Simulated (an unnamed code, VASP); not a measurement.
# PbS (Galena): VASP beside the unnamed code

Wanted: the spread between two codes on one cell, functional and k mesh. The cell comes out of the VASP series on this material, whose earlier steps may have relaxed, scaled or displaced it; both programs get it as it stands.

Main program and level: unnamed code; plane waves, with VASP 6.6.1 beside it; relaxation of cell and atoms at LDA.

## Step 1: The structure

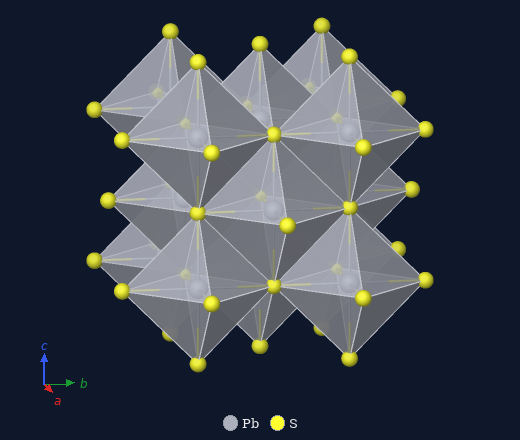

Start, viewed slightly off an axis; lead light grey, sulfur yellow. This picture shows the conventional cell, with its axes. Some periodic images of atoms are drawn too.

Coordinates:

```xyz
2
Lattice="0.0000 2.9218 2.9218 2.9218 0.0000 2.9218 2.9218 2.9218 0.0000" Properties=species:S:1:pos:R:3 pbc="T T T"
Pb    0.0000    0.0000    0.0000
S     2.9218    2.9218    2.9218
```

## Step 2: VASP: relaxation of cell and atoms, LDA

The relaxed volume is the usual yardstick between codes: its relative difference is about their pressure difference at one cell divided by the bulk modulus.

Lines of VASP's logs that name or quote its potential files are left out.

INCAR reads:

```
SYSTEM = PbS
PREC = Accurate
ENCUT = 450
EDIFF = 1E-06
NELM = 100
ISMEAR = 0
SIGMA = 0.03
LREAL = .FALSE.
ALGO = Normal
GGA = CA
NBANDS = 16
LORBIT = 11
LWAVE = .FALSE.
LCHARG = .FALSE.
KPAR = 2
IBRION = 2
NSW = 50
ISIF = 3
EDIFFG = -0.004
```

POSCAR reads:

```
PbS
1.0
    0.0000000000      2.9218041212      2.9218041212
    2.9218041212      0.0000000000      2.9218041212
    2.9218041212      2.9218041212      0.0000000000
Pb S
1 1
Direct
    0.0000000000      0.0000000000      0.0000000000
    0.5000000000      0.5000000000      0.5000000000
```

KPOINTS reads:

```
Automatic mesh
0
Gamma
6 6 6
0 0 0
```

The projector-augmented-wave data sets are Pb_d and S (LDA family, release 64).

The run is started by

```
> mpirun -np 2 vasp_std
```

Numbers of over 12 decimals in the logs are rounded to 6 here.

The log of the run:

```text
[banner, memory and clock lines left out]
running    2 mpi-ranks, on    1 nodes
 distrk:  each k-point on    1 cores,    2 groups
 distr:  one band on    1 cores,    1 groups

 POSCAR found type information on POSCAR PbS
 POSCAR found :  2 types and       2 ions
 LDA part: xc-table for (Slater(with rela. corr.)+CA(PZ))
 , standard interpolation
 POSCAR, INCAR and KPOINTS ok, starting setup
 FFT: planning ... GRIDC
 FFT: planning ... GRID_SOFT
 FFT: planning ... GRID
 WAVECAR not read
 entering main loop
       N       E                     dE             d eps       ncg     rms          rms(c)
DAV:   1     0.146681399091E+03    0.14668E+03   -0.91527E+03   512   0.120E+03
DAV:   2    -0.423539683459E+00   -0.14710E+03   -0.14242E+03   552   0.305E+02
DAV:   3    -0.102046681909E+02   -0.97811E+01   -0.97398E+01   704   0.846E+01
DAV:   4    -0.104140539849E+02   -0.20939E+00   -0.20934E+00   624   0.146E+01
DAV:   5    -0.104229489927E+02   -0.88950E-02   -0.88948E-02   768   0.259E+00    0.483E+00
DAV:   6    -0.100130177634E+02    0.40993E+00   -0.12546E+00   808   0.822E+00    0.344E+00
DAV:   7    -0.100054434423E+02    0.75743E-02   -0.10217E-01   672   0.171E+00    0.186E+00
DAV:   8    -0.100023346401E+02    0.31088E-02   -0.12533E-02   648   0.111E+00    0.196E-01
DAV:   9    -0.100018030754E+02    0.53156E-03   -0.34073E-03   800   0.447E-01    0.602E-02
DAV:  10    -0.100018118595E+02   -0.87840E-05   -0.25528E-04   672   0.953E-02    0.191E-02
DAV:  11    -0.100018112869E+02    0.57257E-06   -0.24957E-05   704   0.325E-02    0.824E-03
DAV:  12    -0.100018111852E+02    0.10171E-06   -0.25931E-06   592   0.251E-02
   1 F= -.10001811E+02 E0= -.10001601E+02  d E =-.100018E+02
[...]
2 F= -.10001820E+02 E0= -.10001628E+02  d E =-.901866E-05
[...]
3 F= -.10001758E+02 E0= -.10001613E+02  d E =0.528569E-04
[...]
4 F= -.10001819E+02 E0= -.10001636E+02  d E =-.746482E-05
 curvature:  -0.02 expect dE=-0.282E-06 dE for cont linesearch -0.282E-06
 ZBRENT: interpolating
 opt :   1.2723  next Energy=   -10.001822 (dE=-0.104E-04)
 bond charge predicted
       N       E                     dE             d eps       ncg     rms          rms(c)
DAV:   1    -0.100018393413E+02   -0.20791E-04   -0.54988E-04   640   0.399E-01    0.270E-02
DAV:   2    -0.100018225314E+02    0.16810E-04   -0.35491E-05   672   0.993E-02    0.820E-03
DAV:   3    -0.100018201731E+02    0.23583E-05   -0.86777E-06   520   0.513E-02    0.215E-03
DAV:   4    -0.100018201800E+02   -0.69099E-08   -0.30455E-07   272   0.562E-03
   5 F= -.10001820E+02 E0= -.10001632E+02  d E =-.899478E-05
 curvature:  -0.11 expect dE=-0.132E-06 dE for cont linesearch -0.132E-06
 trial: gam= 0.00000 g(F)=  0.249E-61 g(S)=  0.117E-05 ort =-0.378E-05 (trialstep = 0.105E+01)
 search vector abs. value=  0.117E-05
 reached required accuracy - stopping structural energy minimisation
```

OUTCAR, selected parts (step 2):

```text
ion  position               nearest neighbor table
   1  0.000  0.000  0.000-   2 2.92   2 2.92   2 2.92   2 2.92   2 2.92   2 2.92
   2  0.500  0.500  0.500-   1 2.92   1 2.92   1 2.92   1 2.92   1 2.92   1 2.92

  LATTYP: Found a face centered cubic cell.
 ALAT       =     5.8436082424

 Subroutine GETGRP returns: Found 48 space group operations
 (whereof 48 operations were pure point group operations)

The static configuration has the point symmetry O_h .

 Found     16 irreducible k-points:

   k-points           NKPTS =     16   k-points in BZ     NKDIM =     16   number of bands    NBANDS=     16

   dimension x,y,z NGX =    30 NGY =   30 NGZ =   30
   dimension x,y,z NGXF=    60 NGYF=   60 NGZF=   60

   ENCUT  =  450.0 eV  33.07 Ry    5.75 a.u.   7.15  7.15  7.15*2*pi/ulx,y,z

   NELECT =      20.0000    total number of electrons

 k-points in reciprocal lattice and weights: Automatic mesh
   0.00000000  0.00000000  0.00000000       0.005
   0.16666667  0.00000000  0.00000000       0.037
   0.33333333  0.00000000  0.00000000       0.037
   0.50000000  0.00000000  0.00000000       0.019
   0.16666667  0.16666667  0.00000000       0.028
   0.33333333  0.16666667  0.00000000       0.111
   0.50000000  0.16666667  0.00000000       0.111
  -0.33333333  0.16666667  0.00000000       0.111
  -0.16666667  0.16666667  0.00000000       0.056
[...]
-0.33333333  0.33333333  0.16666667       0.111
  -0.33333333  0.50000000  0.16666667       0.056

 average (electrostatic) potential at core
       1 -91.1356       2 -85.6894

 E-fermi :   6.2601

 k-point     1 :       0.0000    0.0000    0.0000
  band No.  band energies     occupation
    ...
      6      -7.7950      2.00000
      7       0.1854      2.00000
      8       3.7992      2.00000
      9       3.7992      2.00000
     10       3.7992      2.00000
     11      11.3862      0.00000
     12      11.3862      0.00000
     13      11.3862      0.00000
     14      12.7207      0.00000
     15      12.7207      0.00000
    ...

 k-point     2 :       0.1667    0.0000    0.0000
  band No.  band energies     occupation
    ...
      6      -7.5391      2.00000
      7      -0.6819      2.00000
      8       3.8816      2.00000
      9       3.8816      2.00000
     10       4.4373      2.00000
     11       9.4820      0.00000
     12      10.0991      0.00000
     13      10.0991      0.00000
     14      12.6583      0.00000
     15      13.3542      0.00000
    ...

 k-point     3 :       0.3333    0.0000    0.0000
  band No.  band energies     occupation
    ...
      6      -6.8777      2.00000
      7      -2.1908      2.00000
      8       4.0958      2.00000
      9       4.0958      2.00000
     10       5.3869      2.00000
     11       7.5055      0.00000
     12       8.5549      0.00000
     13       8.5549      0.00000
     14      13.3744      0.00000
     15      14.7902      0.00000
    ...

  Total       -0.0040148     -0.0040148     -0.0040148      0.0000000     -0.0000000      0.0000000
  in kB       -0.1287862     -0.1287862     -0.1287862      0.0000000     -0.0000000      0.0000000
  external PRESSURE =      -0.1287862 kB  Pullay stress =       0.0000000 kB

  energy-cutoff  :      450.00
  volume of cell :       49.95
      direct lattice vectors                 reciprocal lattice vectors
     0.000000000  2.922970460  2.922970460    -0.171058862  0.171058862  0.171058862
     2.922970460  0.000000000  2.922970460     0.171058862 -0.171058862  0.171058862
     2.922970460  2.922970460 -0.000000000     0.171058862  0.171058862 -0.171058862

 POSITION                                       TOTAL-FORCE (eV/Angst)
 -----------------------------------------------------------------------------------
      0.00000      0.00000      0.00000         0.000000      0.000000      0.000000
      2.92297      2.92297      2.92297        -0.000000     -0.000000     -0.000000
 -----------------------------------------------------------------------------------
    total drift:                               -0.000000      0.000000      0.000000

  FREE ENERGIE OF THE ION-ELECTRON SYSTEM (eV)
  ---------------------------------------------------
  free  energy   TOTEN  =       -10.0018201800 eV

  energy  without entropy=      -10.0014439423  energy(sigma->0) =      -10.00163206

 reached required accuracy - stopping structural energy minimisation

 total charge
# of ion       s       p       d       tot
------------------------------------------
    1        1.479   0.553   9.845  11.878
    2        1.354   2.322   0.000   3.676
--------------------------------------------------
tot          2.833   2.876   9.845  15.554

[... 3 further parts left out ...]
```

## Step 3: unnamed code: relaxation of cell and atoms, LDA

The unnamed code runs on its default PAW (the set named soft_2) files.

The same cell, functional (in two slightly different forms), mesh and smearing now go to the unnamed code, which takes its cutoff from its data sets.

input.yaml reads:

```yaml
crystal:
  lattice:
    - [0.0, 2.9218041212, 2.9218041212]
    - [2.9218041212, 0.0, 2.9218041212]
    - [2.9218041212, 2.9218041212, 0.0]
  atoms:
    - { symbol: Pb, position: [0.0, 0.0, 0.0] }
    - { symbol: S, position: [0.5, 0.5, 0.5] }
hamiltonian:
  xc: lda
  pseudopotentials: { kind: paw }
kpoints:
  mp_grid: { grid: [6, 6, 6] }
scf:
  occupations: { method: gaussian, width: 0.03 }
relax:
  f_tol: 0.01
  max_steps: 60
  cell: { stress_tol: 0.05 }
output:
  forces: true
  stress: true
```

The run is started by

```
> dft run input.yaml --threads 4 --pin off --max-ram 9216MiB --backend cpu --events-out ev --progress --plain --runs-dir out
```

The log of the run:

```text
Engine: dft, aarch64-unknown-linux-gnu
Pseudopotentials: kind: paw
Pseudopotential: Pb, paw, valence charge 14, recommended cutoff 420 eV (normal), Pb.paw
Pseudopotential: S, paw, valence charge 6, recommended cutoff 420 eV (normal), S.paw
Functional definition: SPW92
  exchange = slater_x
  correlation = pw_c
Crystal: 2 atoms, lattice volume = 49.887 Å³
Basis set: ecut = 420 eV, 941 PW (Γ)
Bands: 14, of which v1, the nominal top of the filled ones, is band 10 counted from 1 (9 counted from 0)
Symmetry: 48 space group operations
Space group: Fm-3m (ITA 225), of the structure as read, at distance tolerance 3.7e-5 Å
k-points: 16 of 216
Non-local potential: Pb, projectors of the file, l = 0: 2, l = 1: 2, l = 2: 2, l = 3: 2
Non-local potential: S, projectors of the file, l = 0: 2, l = 1: 2, l = 2: 2
PAW form: soft (Blöchl's): semilocal exchange-correlation on the pseudo side does not see the compensation charge
PAW frozen core: Pb, regenerated for the run's functional, and the local potential with it (the file was generated under x = pbe(κ = 0.804, μ = 0.219515), c = pbe(β = 0.066725))
PAW frozen core: S, regenerated for the run's functional, and the local potential with it (the file was generated under x = pbe(κ = 0.804, μ = 0.219515), c = pbe(β = 0.066725))
PAW one-centre angular grid: Pb, 590 points (default); XC on 64 Gauss nodes
PAW one-centre angular grid: S, 110 points (default); XC on 64 Gauss nodes
Initial density: superposition of atomic densities (neutral atoms: chi_scale 0, normalization atom), corrected by the library's trained network
Initial wavefunctions: pseudopotential atomic-orbital guess
Functional: x = slater, c = lda
SCF iter   1: F=—  HF=-12472.966810 eV  |F-HF|=—  |Δ(HF+E_count)|=         —  Δρ=6.16e-3  dr2=2.74e-2  ethr=1.77e-3  ⟨swp⟩=6.4  Hψ=1361  notcnv=0
preconditioner: auto → Kerker (q_TF=auto, 2.343 Å⁻¹)  [metal: Δε(μ)=0.001 eV  Ē_g=15.445 eV  σ=0.030 eV  W_gap=0.01  n_scr=14 (ndim 8)  ℏωp=23.5 eV  f_vac=0.000  D(μ)=1.39/eV (n_scr^D=14)]
SCF iter   2: F=—  HF=-12472.959171 eV  |F-HF|=—  |Δ(HF+E_count)|=   7.64e-3  Δρ=3.06e-3  dr2=5.32e-3  ethr=1.37e-4  ⟨swp⟩=1.6  Hψ=377  notcnv=0
preconditioner: auto → none  [insulator: Δε(μ)=0.039 eV  Ē_g=15.456 eV  σ=0.030 eV  W_gap=0.65  n_scr=14 (ndim 8)  ℏωp=23.5 eV  f_vac=0.000  D(μ)=0.91/eV (n_scr^D=0)  ε∞_Penn≈3.3]
SCF iter   3: F=—  HF=-12472.957470 eV  |F-HF|=—  |Δ(HF+E_count)|=   1.70e-3  Δρ=4.62e-4  dr2=1.64e-4  ethr=2.66e-5  ⟨swp⟩=2.0  Hψ=379  notcnv=0
SCF iter   4: F=—  HF=-12472.957416 eV  |F-HF|=—  |Δ(HF+E_count)|=   5.40e-5  Δρ=1.41e-4  dr2=1.42e-5  ethr=8.18e-7  ⟨swp⟩=2.0  Hψ=376  notcnv=0
SCF iter   5: F=—  HF=-12472.957414 eV  |F-HF|=—  |Δ(HF+E_count)|=   1.62e-6  Δρ=2.74e-5  dr2=1.65e-7  ethr=7.10e-8  ⟨swp⟩=2.4  Hψ=378  notcnv=0
SCF iter   6: F=-12472.957414 eV  HF=-12472.957414 eV  |F-HF|=1.60e-9  |Δ(HF+E_count)|=   8.35e-8  Δρ=3.16e-6  dr2=3.30e-9  ethr=5.00e-10  ⟨swp⟩=4.0  Hψ=683  notcnv=0
SCF 1 converged in 6 iterations: F = -12472.957414 eV  dr2 = 3.30e-9
  greatest PAW one-centre occupation: 0.982 electrons in one spin orbital (limit 2), on the Pb atom at site 0 (counted from 0), in its partial waves of l = 2
relax step   1: F+E_penalty+E_count = -12472.95741414 eV  Δ(F+E_penalty+E_count) = +0.000e0 eV  max|allowed force component| = 2.399e-30 eV/Å  Δτ_max = 0.0000 Å  P = +0.002 GPa  Ω = 49.887 Å³  (6 SCF iters, dr2 threshold 1.00e-7 eV, accepted)
Initial density: handed on by an earlier stage of this run
Initial wavefunctions: pseudopotential atomic-orbital guess (no wavefunctions were taken with the density)
iter 1 solved again at ethr=2.93e-7 eV; its pass at ethr=3.10e-3 eV (dr2=5.86e-5 eV) is discarded
SCF iter   1: F=—  HF=-12472.957410 eV  |F-HF|=—  |Δ(HF+E_count)|=         —  Δρ=2.75e-6  dr2=2.69e-9  ethr=2.93e-7  ⟨swp⟩=3.3  Hψ=1973  notcnv=0
eigensolver tolerance schedule: the retry pair's looser diagonalisation over-reported the residual by 21737.08 of it (diagonalisation noise at an unbounded share of the residual, at the tolerance the schedule requests for it); recorded, not acted on — ethr = c·dr2/N_el stays at c = 1.0e-1
preconditioner: auto → none  [insulator: Δε(μ)=0.063 eV  Ē_g=15.465 eV  σ=0.030 eV  W_gap=0.86  n_scr=14 (ndim 8)  ℏωp=23.5 eV  f_vac=0.000  D(μ)=0.47/eV (n_scr^D=0)  ε∞_Penn≈3.3]
SCF iter   2: F=—  HF=-12472.957414 eV  |F-HF|=—  |Δ(HF+E_count)|=   3.72e-6  Δρ=1.39e-6  dr2=5.02e-10  ethr=1.35e-11  ⟨swp⟩=3.1  Hψ=508  notcnv=0
SCF iter   3: F=—  HF=-12472.957414 eV  |F-HF|=—  |Δ(HF+E_count)|=  4.18e-11  Δρ=3.43e-7  dr2=6.37e-11  ethr=2.51e-12  ⟨swp⟩=2.0  Hψ=339  notcnv=0
iter 4 did not close the SCF: its close was put off for the readings that it lacked (scf_convergence_deferred on its scf_iter line)
SCF iter   4: F=-12472.957414 eV  HF=-12472.957414 eV  |F-HF|=3.64e-12  |Δ(HF+E_count)|=  2.18e-11  Δρ=8.89e-8  dr2=4.63e-12  ethr=1.00e-12  ⟨swp⟩=1.9  Hψ=360  notcnv=0
iter 5 did not close the SCF: its close was put off for the readings that it lacked (scf_convergence_deferred on its scf_iter line)
SCF iter   5: F=-12472.957414 eV  HF=-12472.957414 eV  |F-HF|=0.00e0  |Δ(HF+E_count)|=  1.82e-12  Δρ=1.51e-8  dr2=6.03e-14  ethr=1.00e-12  ⟨swp⟩=1.0  Hψ=224  notcnv=0
iter 6 did not close the SCF: its close was put off for the readings that it lacked (scf_convergence_deferred on its scf_iter line)
SCF iter   6: F=-12472.957414 eV  HF=-12472.957414 eV  |F-HF|=1.82e-12  |Δ(HF+E_count)|=  3.64e-12  Δρ=4.27e-9  dr2=6.82e-15  ethr=1.00e-12  ⟨swp⟩=1.0  Hψ=224  notcnv=0
iter 7 did not close the SCF: its close was put off for the readings that it lacked (scf_convergence_deferred on its scf_iter line)
SCF iter   7: F=-12472.957414 eV  HF=-12472.957414 eV  |F-HF|=9.09e-12  |Δ(HF+E_count)|=  1.09e-11  Δρ=8.80e-10  dr2=4.80e-16  ethr=1.00e-12  ⟨swp⟩=1.0  Hψ=224  notcnv=0
SCF iter   8: F=-12472.957414 eV  HF=-12472.957414 eV  |F-HF|=3.64e-12  |Δ(HF+E_count)|=  1.82e-12  Δρ=1.87e-10  dr2=9.95e-18  ethr=1.00e-12  ⟨swp⟩=2.1  Hψ=557  notcnv=0
SCF 2 converged in 8 iterations: F = -12472.957414 eV  dr2 = 9.95e-18
relax step   2: F+E_penalty+E_count = -12472.95741415 eV  Δ(F+E_penalty+E_count) = -7.076e-10 eV  max|allowed force component| = 2.925e-30 eV/Å  Δτ_max = 0.0000 Å  P = +0.002 GPa  Ω = 49.887 Å³  stress off target by 2.33e-3 GPa  SCF on the basis re-selected at this cell (its energy is not comparable with the rows above)  (8 SCF iters)
basis re-selected at this cell: Δ(F+E_penalty+E_count) = -7.076e-10 eV, ΔP = -0.000 GPa vs the last step (what re-selecting the basis moved, of the pressure what is left beyond the Pulay correction that the steps carried, after the strain that the cell walked since its last selection, with what the two solves' SCF thresholds leave and, on support functions, any second-order correction that the steps lacked; it is no  [...]
SCF converged after 8 iterations
Free energy (F): -12472.957414 eV
Harris-Foulkes:  -12472.957414 eV  (|F-HF|=3.64e-12)
Internal energy: -12472.957203 eV  (E = F + TS)
E sigma→0 (E₀):  -12472.957309 eV
Entropy (-TS):   -0.000211 eV (-0.105 meV/atom)
Fermi energy:    8.919717 eV
--- Per-component energies (eV) ---
  E_band       = -49.419089
  E_kinetic    = 395.392429
  E_local      = -1193.135867  (includes V_loc(G=0)·N_el)
  E_nonlocal   = 383.733759
  E_hartree    = 462.581771
  E_xc         = -316.385300
  E_vxc        = -222.368638  (∫ρ·V_xc dr)
  E_paw        = -10669.101235  (= ΣΔE_a)
  E_vpaw       = -338.204360  (= ΣTr[D̂ρ^β])
  E_aug_tail   = 0.000046  (compensation charges beyond the density's cutoff)
  E_ewald      = -1536.118291
  E_core_change = 0.075484  (= ΣΔE_core)
  E_smearing   = -0.000211  (= −TS)
  E_closure    = 0.000000  (closes the sum)
  Σ components = -12472.957414   (vs F -12472.957414, Δ=0.00e0)
--- Forces (eV/Å), atoms counted from 1 ---
  atom   1  Pb    -0.00000000     0.00000000    -0.00000000
  atom   2  S      0.00000000    -0.00000000     0.00000000
  max |Σ_I F_I| component: 3.09e-30 eV/Å
--- Stress (GPa, compression-positive) ---
        0.002333      -0.000000      -0.000000
       -0.000000       0.002333      -0.000000
        0.000000      -0.000000       0.002333
  P = ⅓ Tr σ = 0.0023 GPa (0.023 kbar)
--- Relaxed structure (1 steps of the walk, 1 accepted, 1 SCFs on fresh bases) ---
  F+E_penalty+E_count = -12472.95741415 eV   max|allowed force component| = 2.925e-30 eV/Å   (the final SCF, on the basis selected at the relaxed cell)
  cell:  # Å, volume = 49.8865 Å³
    - [0.0, 2.9218041212, 2.9218041212]
    - [2.9218041212, 0.0, 2.9218041212]
    - [2.9218041212, 2.9218041212, 0.0]
  atoms:
    - { symbol: Pb, position: [0.0, 0.0, 0.0] }
    - { symbol: S, position: [0.5, 0.5, 0.5] }
```

Elapsed: 0.81 s, on 4 threads of Arm Neoverse V1, shared host; peak memory 0.3 GiB; 2.2 s of CPU time.

## Step 4: Comparison

Known differences besides the PAW data sets themselves: the two LDA forms differ slightly; both relaxations stop at a tolerance, which leaves soft axes loose, and VASP keeps its plane-wave basis; the cutoff is 420 eV in the unnamed code and 450 eV in VASP; the unnamed code makes its cores anew for this functional, VASP keeps those of its LDA data sets; the unnamed code adds a Pulay correction to the stress that steers its cell, VASP none. Total energies have different zeros and are not compared.

Compared:

```
                                         quantity  unnamed  VASP  difference
                                      volume (Å³)   49.89  49.95     -0.12 %
edge a after relaxation, in the typed setting (Å)   4.132  4.134     -0.04 %
```

The walks stopped with 0.00 GPa left in the unnamed code and -0.01 GPa in VASP; each walk ends within a tolerance, so the volume difference is uncertain by about these residues over the bulk modulus, most in soft cells.

## Step 5: Outcome

```json
{
 "difference in volume (relaxation of cell and atoms, LDA)": "-0.12 %"
}
```

**Reading.** The difference in volume is -0.12 % (relaxation of cell and atoms, LDA), within the 1.2 % picked in this series as the mark of a large difference, as far as the stopping tolerances let one tell. How closely two codes agree says nothing of how well the functional describes the real material.

[Lines on the potential files, build, host, timing and source positions are cut from VASP's logs without a mark.]

[Logs are printed without paths, hosts, clocks, repeated set-up lines and the standing remarks that a program may print on its own settings, such as how far it seeks lower states.]

[Hosts, paths, dates, database ids (printed as entryN), source tags and the programs' standing remarks are cut or masked in the printed files.]
